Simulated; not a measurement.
# AlNH₃ (quartet): correlated methods under varied settings at distance Al1–H4 along a hydrogen transfer = 2.082 Å

What do other methods and options give for AlNH₃ (quartet) at this geometry, and how long do they take?

Computed with an electronic-structure code, Gaussian basis. Level: the settings change from run to run.

23 further runs of the same task are left out: 18 for a known fault of the program, 4 that didn't finish, 1 set aside as unsound or not needed.

### Step 1. What is computed

The geometry derives from fragments relaxed apart (PBE0/def2-TZVP) and kept rigid, so it is no stationary point. A hydrogen atom is moved between rigid fragments.

5 atoms, charge 0, spin multiplicity 4.

Atoms are counted from 1 here; the program's logs count them from 0.

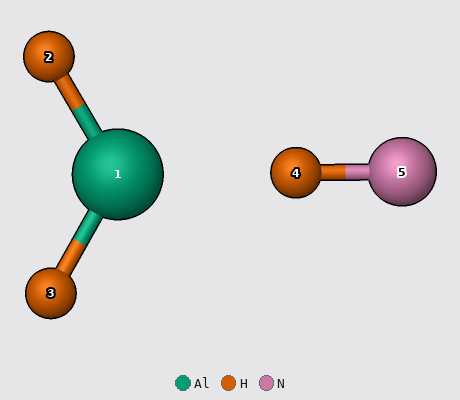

The geometry (aluminium teal, hydrogen orange, nitrogen pink); atoms are numbered from 1 in the order of the file.

### Step 2. MP2 on ROHF/cc-pVDZ

in.yaml reads:

```yaml
crystal:
  periodic: [false, false, false]
  atoms:
    - {symbol: Al, position_ang: [-1.068260, 0.000000, 0.000000]}
    - {symbol: H, position_ang: [-1.861184, 1.373384, 0.000000]}
    - {symbol: H, position_ang: [-1.861184, -1.373384, 0.000000]}
    - {symbol: H, position_ang: [1.013740, 0.000000, 0.000000]}
    - {symbol: N, position_ang: [2.252740, 0.000000, 0.000000]}
basis:
  gaussian: {orbitals: cc-pVDZ}
magnetization: {spin_polarized: false, initial_magnetization: 3}
correlation: {method: mp2, electrons: outside_noble_gas}
output: {forces: true}
```

Started as:

```console
> dft run in.yaml --threads 1 --pin off --events-out ev --progress --plain --max-ram 2393MiB
```

What it wrote:

```text
Functional definition: HF
  name "HF"
  cite "Fock, Z. Phys. 61, 126 (1930) doi:10.1007/BF01340294"
  parent pbe
  exchange = exact_x
  correlation = 0
446 factors; integrals over basis functions are off by at most 1.4e-3 eV
mean field evaluation 1: about -8106.8271 eV, gradient 1.0e1 eV
mean field evaluation 2: about -8106.8483 eV, gradient 1.0e1 eV
mean field evaluation 4: about -8107.6976 eV, gradient 1.7e0 eV
mean field evaluation 8: about -8107.7423 eV, gradient 2.1e-1 eV
mean field evaluation 16: about -8107.7430 eV, gradient 2.5e-6 eV
mean field -8107.74302509 eV, -297.9540605465 hartree, gradient 2.5e-6 eV, S^2 3.750000; 0 other end points of the search recorded, 0 dependent functions left out
6 core orbitals not correlated: weight in the atoms' cores, before any rotation towards them, 1.000 or more for the frozen orbitals, at most 0.000 for the correlated occupied ones
reference -8107.74302509 eV, -297.9540605465 hartree; 7, 4 occupied and 34, 37 virtual orbitals, 446 factors
second order -4.75846245 eV of doubles, -0.19146061 eV of singles
the calculation of the forces begins
Total energy: -8112.69294815 eV, -298.1359668636 hartree
Atom 0 at    -1.068260     0.000000     0.000000 Å, force     0.169365    -0.000000     0.000000 eV/Å
Atom 1 at    -1.861184     1.373384     0.000000 Å, force    -0.032277     0.076035    -0.000000 eV/Å
Atom 2 at    -1.861184    -1.373384     0.000000 Å, force    -0.032277    -0.076035    -0.000000 eV/Å
Atom 3 at     1.013740     0.000000     0.000000 Å, force     1.293267    -0.000000    -0.000000 eV/Å
Atom 4 at     2.252740     0.000000     0.000000 Å, force    -1.398079     0.000000     0.000000 eV/Å
Dipole moment:    -0.229112    -0.000000    -0.000000 e Å
```

Wall time 0.72 s (1 thread of Arm Neoverse V2, shared host).

### Step 3. MP2 on ROHF/def2-mTZVP

Edit in.yaml of step 2 so:

```diff
@@ -9,5 +9,4 @@
 basis:
-  gaussian: {orbitals: cc-pVDZ}
+  gaussian: {orbitals: def2-mTZVP}
 magnetization: {spin_polarized: false, initial_magnetization: 3}
-correlation: {method: mp2, electrons: outside_noble_gas}
-output: {forces: true}
+correlation: {method: mp2, electrons: valence}
```

Launched as before.

What it wrote:

```text
Functional definition: HF
  name "HF"
  cite "Fock, Z. Phys. 61, 126 (1930) doi:10.1007/BF01340294"
  parent pbe
  exchange = exact_x
  correlation = 0
456 factors; integrals over basis functions are off by at most 1.2e-3 eV
mean field evaluation 1: about -8106.9514 eV, gradient 1.1e1 eV
mean field evaluation 2: about -8106.9970 eV, gradient 1.1e1 eV
mean field evaluation 4: about -8107.9798 eV, gradient 1.8e0 eV
mean field evaluation 8: about -8108.0214 eV, gradient 1.7e-1 eV
mean field evaluation 16: about -8108.0220 eV, gradient 2.6e-6 eV
mean field -8108.02204983 eV, -297.9643145166 hartree, gradient 2.6e-6 eV, S^2 3.750000; 0 other end points of the search recorded, 0 dependent functions left out
6 core orbitals not correlated: weight in the atoms' cores, before any rotation towards them, 1.000 or more for the frozen orbitals, at most 0.000 for the correlated occupied ones
reference -8108.02204983 eV, -297.9643145166 hartree; 7, 4 occupied and 37, 40 virtual orbitals, 456 factors
second order -4.32497943 eV of doubles, -0.19617360 eV of singles
Total energy: -8112.54320286 eV, -298.1304638259 hartree
```

Wall time 0.39 s (1 thread of Arm Neoverse V2, shared host).

### Step 4. CCSD(T) on ROHF/cc-pVDZ

Edit in.yaml of step 3 so:

```diff
@@ -9,4 +9,4 @@
 basis:
-  gaussian: {orbitals: def2-mTZVP}
+  gaussian: {orbitals: cc-pVDZ}
 magnetization: {spin_polarized: false, initial_magnetization: 3}
-correlation: {method: mp2, electrons: valence}
+correlation: {method: ccsd_t, electrons: valence, diis_vectors: 2}
```

Launched as before.

What it wrote:

```text
Functional definition: HF
  name "HF"
  cite "Fock, Z. Phys. 61, 126 (1930) doi:10.1007/BF01340294"
  parent pbe
  exchange = exact_x
  correlation = 0
446 factors; integrals over basis functions are off by at most 1.4e-3 eV
mean field evaluation 1: about -8106.8271 eV, gradient 1.0e1 eV
mean field evaluation 2: about -8106.8483 eV, gradient 1.0e1 eV
mean field evaluation 4: about -8107.6976 eV, gradient 1.7e0 eV
mean field evaluation 8: about -8107.7423 eV, gradient 2.1e-1 eV
mean field evaluation 16: about -8106.8270 eV, gradient 1.0e1 eV
mean field evaluation 32: about -8105.6468 eV, gradient 7.1e-2 eV
mean field evaluation 64: about -8099.6208 eV, gradient 5.6e-4 eV
mean field evaluation 96: about -8099.6185 eV, gradient 1.2e0 eV
mean field -8107.74302509 eV, -297.9540605465 hartree, gradient 2.5e-6 eV, S^2 3.750000; 1 other end points of the search recorded, 0 dependent functions left out
determinant -8107.74302509 eV, -297.9540605465 hartree, with singles and doubles -8113.78820334 eV, -298.1762167494 hartree
determinant -8105.64685259 eV, -297.8770276281 hartree, with singles and doubles -8111.95276862 eV, -298.1087657678 hartree
6 core orbitals not correlated: weight in the atoms' cores, before any rotation towards them, 1.000 or more for the frozen orbitals, at most 0.000 for the correlated occupied ones
reference -8107.74302509 eV, -297.9540605465 hartree; 7, 4 occupied and 34, 37 virtual orbitals, 446 factors
second order -4.75846245 eV of doubles, -0.19146061 eV of singles
cycle   1  -6.04512550 eV  change    5.3e-5 eV  update   5.9e-4
cycle   2  -6.04514347 eV  change   -1.8e-5 eV  update   3.6e-4
cycle   3  -6.04510857 eV  change    3.5e-5 eV  update   2.0e-4
cycle   4  -6.04510787 eV  change    7.0e-7 eV  update   5.4e-5
cycle   5  -6.04515327 eV  change   -4.5e-5 eV  update   2.7e-5
cycle   6  -6.04517465 eV  change   -2.1e-5 eV  update   1.2e-5
cycle   7  -6.04518143 eV  change   -6.8e-6 eV  update   5.3e-6
perturbative correction -0.10570066 eV, -0.0038844277 hartree
Total energy: -8113.89390719 eV, -298.1801012944 hartree
```

It took 1.8 s on 1 thread of Arm Neoverse V2, shared host.

From the report: correlation -6.1509 eV; T1 0.026; largest double amplitude 0.04.

### Step 5. The runs in one table

Where basis and cores are those of an earlier UCCSDT(Q)/cc-pVDZ run (-8113.9270 eV), and the state is the same kind, the miss against it is given.

| level | correlated | functions | energy (eV) | from UCCSDT(Q) (meV) | time |
| --- | --- | --- | --- | --- | --- |
| MP2 on ROHF/cc-pVDZ | outside noble gas | 47 | -8112.6929 | 1234.1 | 0.72 s |
| MP2 on ROHF/def2-mTZVP | valence | 50 | -8112.5432 |  | 0.39 s |
| CCSD(T) on ROHF/cc-pVDZ | valence | 47 | -8113.8939 | 33.1 | 1.8 s |

### Step 6. Results

```
quantity                           value
    runs                               3
quickest  MP2 on ROHF/def2-mTZVP, 0.39 s
 slowest  CCSD(T) on ROHF/cc-pVDZ, 1.8 s
```

In words: Total energies in different bases, with other cores or another treatment of relativity can't be set against each other. CCSD(T) on ROHF/cc-pVDZ took 5 times as long as MP2 on ROHF/def2-mTZVP; the jobs differ in more than the method. Among the correlated runs with a miss given, it spans +33 to +1234 meV.
